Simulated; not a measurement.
# Thermal expansion of BP

BP, cubic, space group F4̄3m (No. 216), a = 4.575 Å. Computed with RPBE phonons from the program in the quasi-harmonic approximation.

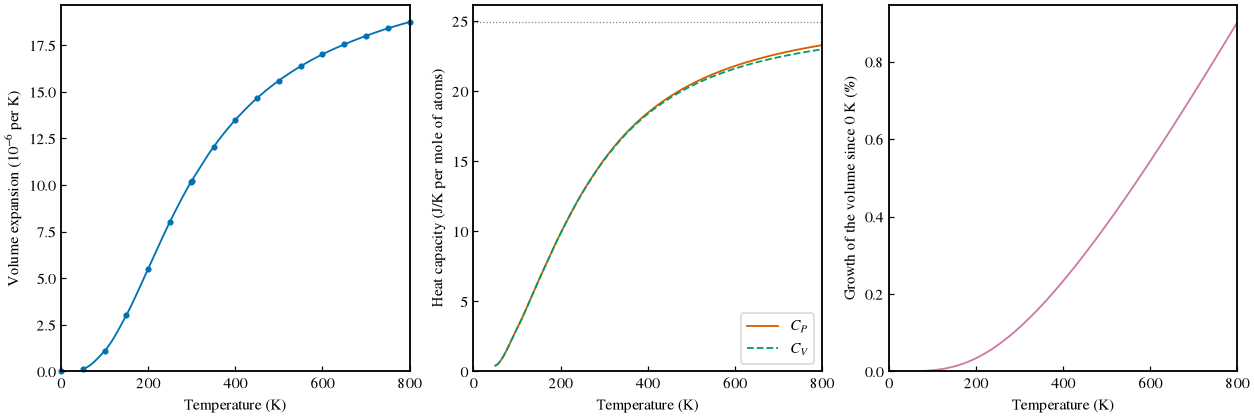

At 300 K the volume grows by 10.2 × 10⁻⁶ per kelvin, which is 3.4 × 10⁻⁶ for a length. At 800 K the heat capacity at constant pressure exceeds that at constant volume by 0.3 J/K per mole of atoms. From 0 to 800 K the volume grows by 0.90 % in all. The quasi-harmonic approximation behind this lets the phonons depend on the volume and on nothing else, which fails near melting.

Measured cost: 11 min on 2 threads of Arm Neoverse V2, shared host (DFPT phonons and thermal expansion, RPBE, BP, 2 atoms, k-mesh 12×12×12, cutoff 487.2 eV, q-mesh 4×4×4).
